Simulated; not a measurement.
**WS2 (P3m1): G0W0 under other settings**

A base run on WS2 (P3m1), then changed inputs.

Program: an electronic-structure code. Level of theory: G0W0 on LDA, plane waves, norm-conserving pseudopotentials. Results are calculated unless marked as measured.

## (1) Starting point

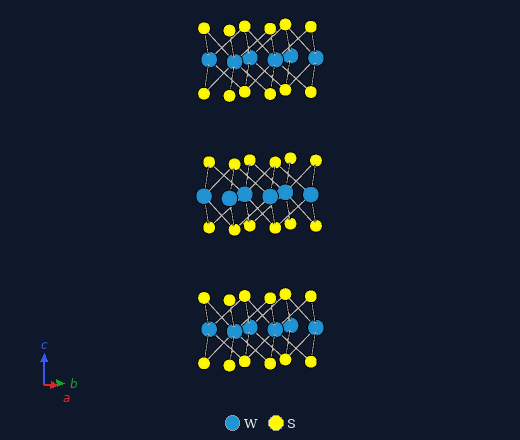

Start, viewed from the side, with the c axis up; tungsten blue, sulfur yellow. 2×3×1 cells are drawn.

The cell and positions are those that the Materials Project relaxed with its own functionals (PBE, PBE+U or r2SCAN), kept fixed. This is not the form that WS2 usually takes at ambient conditions. Spin-orbit coupling is left out unless a step names it.

## (2) The base run: 6×6×1 mesh, 568 empty bands, screening to 100 eV, norm-conserving files

G0W0 replaces the xc potential by the self-energy, built once from these orbitals. Only a window of levels is corrected, while the sums run over the empty bands that the input names. This step takes norm-conserving files.

input.yaml

```yaml
crystal:
  lattice:
    - [3.1829541699, 0.0, 0.0]
    - [-1.591477085, 2.7565191702, 0.0]
    - [0.0, 0.0, 28.53221786]
  atoms:
    - { symbol: W, position: [0.66666667, 0.33333333, 0.65928643] }
    - { symbol: W, position: [0.33333333, 0.66666667, 0.88553378] }
    - { symbol: W, position: [0.33333333, 0.66666667, 0.43436168] }
    - { symbol: S, position: [0.66666667, 0.33333333, 0.94018573] }
    - { symbol: S, position: [0.66666667, 0.33333333, 0.48903042] }
    - { symbol: S, position: [0.33333333, 0.66666667, 0.71395221] }
    - { symbol: S, position: [0.66666667, 0.33333333, 0.83084828] }
    - { symbol: S, position: [0.66666667, 0.33333333, 0.37971025] }
    - { symbol: S, position: [0.33333333, 0.66666667, 0.60462521] }
kpoints:
  mp_grid: { grid: [6, 6, 1] }
hamiltonian:
  xc: lda
  pseudopotentials: { kind: nc }
scf:
  occupations: { method: fixed }
gw:
  n_empty_bands: 568
  ecut_chi: 100
  qp_bands: [v3, c3]
  qp_kpoints: band_edges
  screening: { model: contour_deformation }
```

Run with:

```console
> dft run input.yaml --threads 2 --pin off --max-ram 92160MiB --backend cuda --events-out ev --progress --plain --runs-dir out --devices 1 --max-vram 13GiB
```

Log:

```text
GPUs: using 1 of 1 available (devices: 1).
Engine: dft, x86_64-unknown-linux-gnu
Pseudopotentials: kind: nc
Pseudopotential: W, nc, valence charge 14, recommended cutoff 952.398519 eV (normal), W.nc.paw (PseudoDojo's, or run here from an input of PseudoDojo's: the run reads no file of this project's for it)
Pseudopotential: S, nc, valence charge 6, recommended cutoff 734.707429 eV (normal), S.nc.paw (PseudoDojo's, or run here from an input of PseudoDojo's: the run reads no file of this project's for it)
Functional definition: SPW92
  exchange = slater_x
  correlation = pw_c
device memory: the entry about to start is reckoned to put 3.9 GiB on a device that reports 48.3 GiB free (of which the cap on the GPU budget leaves the run 13.0 GiB)
GPU FFT provider: cuFFT
GPU libraries: cuBLAS 13.8.2, cuFFT 12.4.0, cuSOLVER 12.3.4
Crystal: 9 atoms, lattice volume = 250.338 Å³
Basis set: ecut = 952.398519 eV, 16499 PW (Γ)
Bands: 48, of which v1, the nominal top of the filled ones, is band 39 counted from 1 (38 counted from 0)
Symmetry: 6 space group operations
Space group: P3m1 (ITA 156), of the structure as read, at distance tolerance 6.3e-5 Å
k-points: 7 of 36 (time reversal used)
Non-local potential: W, projectors of the file, l = 0: 2, l = 1: 2, l = 2: 2, l = 3: 2
Non-local potential: S, projectors of the file, l = 0: 2, l = 1: 2, l = 2: 2
Initial density: superposition of atomic densities (neutral atoms: chi_scale 0, normalization atom)
Initial wavefunctions: pseudopotential atomic-orbital guess
GPU buffer pool allocated for 373248 grid points (all kernels)
GPU transforms: local potential and band sums: pruned to the plane-wave sphere, on 36×36×288
Functional: x = slater, c = lda
SCF iter   1: F=—  HF=-8012.872648 eV  |F-HF|=—  |Δ(HF+E_count)|=         —  Δρ=3.70e-2  dr2=3.81e0  ethr=3.10e-3  ⟨swp⟩=5.3  Hψ=1497  notcnv=0  defer=34
preconditioner: auto → Resta (q_TF=auto, 2.246 Å⁻¹)  ε∞=5.0  [insulator: Δε(μ)=1.230 eV  Ē_g=8.629 eV  n_scr=20 (ndim 8)  ℏωp=17.2 eV  f_vac=0.326  ε∞_Penn≈5.0  vacuum switching on, ρ_ref=5.4e-3 e/Å³]
SCF iter   2: F=—  HF=-8011.840029 eV  |F-HF|=—  |Δ(HF+E_count)|=    1.03e0  Δρ=1.64e-2  dr2=9.89e-1  ethr=3.10e-3  ⟨swp⟩=3.1  Hψ=609  notcnv=0  defer=32
SCF iter   3: F=—  HF=-8011.626089 eV  |F-HF|=—  |Δ(HF+E_count)|=   2.14e-1  Δρ=7.67e-3  dr2=1.69e-1  ethr=1.27e-3  ⟨swp⟩=2.7  Hψ=481  notcnv=0  defer=41
SCF iter   4: F=—  HF=-8011.586918 eV  |F-HF|=—  |Δ(HF+E_count)|=   3.92e-2  Δρ=1.85e-3  dr2=1.28e-2  ethr=2.17e-4  ⟨swp⟩=3.4  Hψ=651  notcnv=0  defer=45
SCF iter   5: F=—  HF=-8011.585650 eV  |F-HF|=—  |Δ(HF+E_count)|=   1.27e-3  Δρ=3.93e-4  dr2=7.86e-4  ethr=1.64e-5  ⟨swp⟩=2.9  Hψ=560  notcnv=0  defer=49
[...]
Harris-Foulkes:  -8011.585822 eV  (|F-HF|=5.72e-9)
Internal energy: -8011.585822 eV  (E = F + TS)
E sigma→0 (E₀):  -8011.585822 eV
Fermi energy:    5.185001 eV
--- Per-component energies (eV) ---
  E_band       = -1051.446048
  E_kinetic    = 2293.625734
  E_local      = -43211.190630  (includes V_loc(G=0)·N_el)
  E_nonlocal   = 1286.799747
  E_hartree    = 20005.779449
  E_xc         = -1863.325666
  E_vxc        = -1432.228934  (∫ρ·V_xc dr)
  E_ewald      = 13476.725544
  E_smearing   = -0.000000  (= −TS)
  E_closure    = 0.000000  (closes the sum)
  Σ components = -8011.585822   (vs F -8011.585822, Δ=0.00e0)
--- Band table (eV; the first three rows and the last of 7) ---
  k-point 0: bands = [... 35 lower, 3.2871, 4.4589, 4.8739, 5.1850, 7.6078, 7.6078, 7.6125, 7.6125, ... 5 higher]
  k-point 1: bands = [... 35 lower, 3.6675, 4.2820, 4.4473, 4.5396, 6.9589, 7.1348, 7.3493, 7.4245, ... 5 higher]
  k-point 2: bands = [... 35 lower, 3.1420, 3.4731, 3.5528, 3.6078, 7.1007, 7.2456, 7.2814, 7.3130, ... 5 higher]
  k-point 6: bands = [... 35 lower, 2.4631, 4.6645, 4.7127, 4.7580, 6.4910, 6.4927, 6.4941, 7.7074, ... 5 higher]
--- G₀W₀: contour deformation, 7 samples at zero and on the imaginary axis and 1 off it, 36 q-points, 568 empty bands' worth ---
  eigenvalues of the whole cell's RPA ε∞ on this k-mesh (on a slab, of 1 + 4πα/V) = 2.1454, 9.8689, 9.8689; static W/v taken at q = 0 is 0.207366
  gw.qp_kpoints: band_edges: 5 of 7 stored k-points solved, in 1 pass; an edge of the gap read off the rows below is read off those points alone
    valence top: of the k-points left out ik 3 came nearest to being solved in a further pass, in band 39 (counted from 1, as in the quasiparticle table): it holds the edge there only if its correction is more favourable than any solved in that band by at least 1.277 eV; those differ by 0.076 eV
    conduction bottom: of the k-points left out ik 2 came nearest to being solved in a further pass, in band 40 (counted from 1, as in the quasiparticle table): it holds the edge there only if its correction is more favourable than any solved in that band by at least 0.592 eV; those differ by 0.114 eV
    ik  band        ε_KS         Σx   Σc(E_QP)       V_xc       Z   E_QP_lin       E_QP  E_QP is
     0    37      4.4589   -17.9997     0.8600   -17.1737  0.7418     4.4929     4.4929  root
     0    38      4.8739   -18.6371     0.7481   -17.9330  0.7438     4.9178     4.9179  root
     0    39      5.1850   -19.1520     0.5748   -18.6734  0.7461     5.2811     5.2813  root
     0    40      7.6078   -13.6437    -4.2564   -18.5749  0.7474     8.2933     8.2826  root
     0    41      7.6078   -13.6437    -4.2564   -18.5749  0.7474     8.2933     8.2826  root
     0    42      7.6125   -13.6229    -4.2434   -18.5561  0.7435     8.3143     8.3022  root
     1    37      4.2820   -18.7490     1.0130   -17.7859  0.7396     4.3318     4.3319  root
     1    38      4.4473   -19.0234     0.9752   -18.0932  0.7401     4.4922     4.4923  root
[...]
6    39      4.7580   -19.0215     0.4764   -18.6857  0.7471     4.8982     4.8985  root
     6    40      6.4910   -15.6003    -3.8632   -20.1460  0.7486     7.1828     7.1734  root
     6    41      6.4927   -15.5997    -3.8488   -20.1466  0.7446     7.2014     7.1908  root
     6    42      6.4941   -15.5999    -3.8488   -20.1475  0.7445     7.2036     7.1929  root
[key lines of the parts left out:]
SCF converged after 11 iterations
Free energy (F): -8011.585822 eV
```

Run time: 2 min. Hardware: 1 × NVIDIA H100 80GB HBM3 (shared by 6 runs) with 2 threads of AMD EPYC 7R13 (Zen 3), shared host; peak memory 2.9 GiB.

Numbers from this step:

```
bands summed                                 : 607
RPA ε∞ on this mesh (eigenvalues)            : 2.145, 9.869, 9.869
plane waves in the screening matrix          : 593
q-points in the mesh                         : 36
G0W0 gap on the mesh                         : 1.797 eV
k of the valence top                         : 0, 0, 0
k of the conduction bottom                   : 0.1667, 0.1667, 0
starting gap on the mesh                     : 1.306 eV
Z at the valence top                         : 0.7461
Z at the conduction bottom                   : 0.7556
least direct G0W0 gap on the computed points : 2.275 eV
```

The gap on the mesh goes from 1.31 eV to 1.80 eV, a correction of +0.49 eV. Between the two edge states, bare exchange in place of the xc potential would open the gap by 4.84 eV, and correlation takes back 4.37 eV.

## (3) Variant: norm-conserving files, smooth pair densities

Changes to input.yaml since step 2:

```diff
@@ -23,4 +23,4 @@
 gw:
-  n_empty_bands: 568
-  ecut_chi: 100
+  n_empty_bands: 406
+  ecut_chi: 80
   qp_bands: [v3, c3]
@@ -28 +28,2 @@
   screening: { model: contour_deformation }
+  pair_densities: pseudo
```

Log:

```text
GPUs: using 1 of 1 available (devices: 1).
[...]
GPU FFT provider: cuFFT
GPU libraries: cuBLAS 13.8.2, cuFFT 12.4.0, cuSOLVER 12.3.4
Crystal: 9 atoms, lattice volume = 250.338 Å³
Basis set: ecut = 952.398519 eV, 16499 PW (Γ)
Bands: 48, of which v1, the nominal top of the filled ones, is band 39 counted from 1 (38 counted from 0)
[... 1 set-up line as in the run before ...]
[...]
k-points: 7 of 36 (time reversal used)
[...]
GPU buffer pool allocated for 373248 grid points (all kernels)
[...]
SCF iter   1: F=—  HF=-8012.872648 eV  |F-HF|=—  |Δ(HF+E_count)|=         —  Δρ=3.70e-2  dr2=3.81e0  ethr=3.10e-3  ⟨swp⟩=5.3  Hψ=1497  notcnv=0  defer=34
[...]
SCF iter  11: F=-8011.585822 eV  HF=-8011.585822 eV  |F-HF|=5.72e-9  |Δ(HF+E_count)|=   1.75e-8  Δρ=1.48e-6  dr2=1.18e-8  ethr=1.28e-10  ⟨swp⟩=14.4  Hψ=1508  notcnv=0
SCF 1 converged in 11 iterations: F = -8011.585822 eV  dr2 = 1.18e-8
[...]
NSCF: frozen V_eff on 7 k-points
[...]
G₀W₀ screening: q 1/7
[... further progress lines ...]
SCF converged after 11 iterations
Free energy (F): -8011.585822 eV
[...]
Internal energy: -8011.585822 eV  (E = F + TS)
E sigma→0 (E₀):  -8011.585822 eV
Fermi energy:    5.185001 eV
[...]
--- Band table (eV; the first three rows and the last of 7) ---
  k-point 0: bands = [... 35 lower, 3.2871, 4.4589, 4.8739, 5.1850, 7.6078, 7.6078, 7.6125, 7.6125, ... 5 higher]
  k-point 1: bands = [... 35 lower, 3.6675, 4.2820, 4.4473, 4.5396, 6.9589, 7.1348, 7.3493, 7.4245, ... 5 higher]
  k-point 2: bands = [... 35 lower, 3.1420, 3.4731, 3.5528, 3.6078, 7.1007, 7.2456, 7.2814, 7.3130, ... 5 higher]
  k-point 6: bands = [... 35 lower, 2.4631, 4.6645, 4.7127, 4.7580, 6.4910, 6.4927, 6.4941, 7.7074, ... 5 higher]
[...]
bands read: the sum over 445 bands ends inside a degenerate multiplet in 1 slot, whose members it reads at an even weight; the widest, k=0: bands 445 to 446 (counted from 1) at 1/2 each
[...]
0    37      4.4589   -15.3102     0.9715   -14.3698  0.7430     4.4900     4.4900  root
     0    38      4.8739   -15.7006     0.8751   -14.8348  0.7450     4.8833     4.8833  root
     0    39      5.1850   -15.9696     0.7075   -15.3206  0.7474     5.2435     5.2435  root
     0    40      7.6078   -10.4718    -4.0890   -15.1023  0.7482     8.1559     8.1493  root
     0    41      7.6078   -10.4718    -4.0890   -15.1023  0.7482     8.1559     8.1493  root
     0    42      7.6125   -10.4576    -4.0754   -15.0890  0.7442     8.1759     8.1685  root
     1    37      4.2820   -15.9086     1.1298   -14.8207  0.7407     4.3239     4.3240  root
     1    38      4.4473   -16.0746     1.1016   -14.9872  0.7412     4.4615     4.4615  root
[...]
6    39      4.7580   -15.8900     0.6045   -15.4223  0.7482     4.8945     4.8947  root
     6    40      6.4910   -11.9371    -3.7392   -16.3896  0.7504     7.2145     7.2042  root
     6    41      6.4927   -11.9361    -3.7263   -16.3899  0.7463     7.2318     7.2202  root
     6    42      6.4941   -11.9358    -3.7264   -16.3903  0.7462     7.2338     7.2222  root
```

Wall time 36 s (1 × NVIDIA H100 80GB HBM3 (shared by 6 runs) with 2 threads); peak memory 2.3 GiB.

The G0W0 gap on the mesh is 1.788 eV.

Against the base:

```tsv
setting	base	variant
empty bands	568	406
screening cutoff (eV)	100	80
pair densities	-	pseudo
```

```tsv
quantity	variant	base
starting gap on the mesh	1.306	1.306
G0W0 gap on the mesh	1.788	1.797
least direct G0W0 gap on the computed points	2.310	2.275
Z at the valence top	0.747	0.746
Z at the conduction bottom	0.757	0.756
```

## (4) What came out

| Quantity | Value |
| --- | --- |
| base | 1.80 eV, 2 min |
| norm-conserving files, smooth pair densities | 1.79 eV, 36 s |

**Reading.** Norm-conserving files, smooth pair densities: the gap moves by −0.01 eV and the time by a factor of 0.30. The variant differs from the base in empty bands, screening cutoff and pair densities together, so the change can't be laid to one of them. All runs here use a coarse mesh and modest cutoffs; they test settings and are not final values. The many-body steps are scalar-relativistic: spin-orbit coupling is not in them.

[Paths, hosts, dates, memory and timing lines, banners, echoed tables and standing remarks are left out of the program output.]

[Logs are printed without paths, hosts, clocks, repeated set-up lines and the standing remarks that a program may print on its own settings, such as how far it seeks lower states.]

[Runs of the session that timed out or met a known fault of the program may be left out.]

[Cells called generated may have been cut or substituted from an entry of the Crystallography Open Database or the Materials Project.]

[Hosts, paths, dates, database ids (printed as entryN), source tags and the programs' standing remarks are cut or masked in the printed files.]
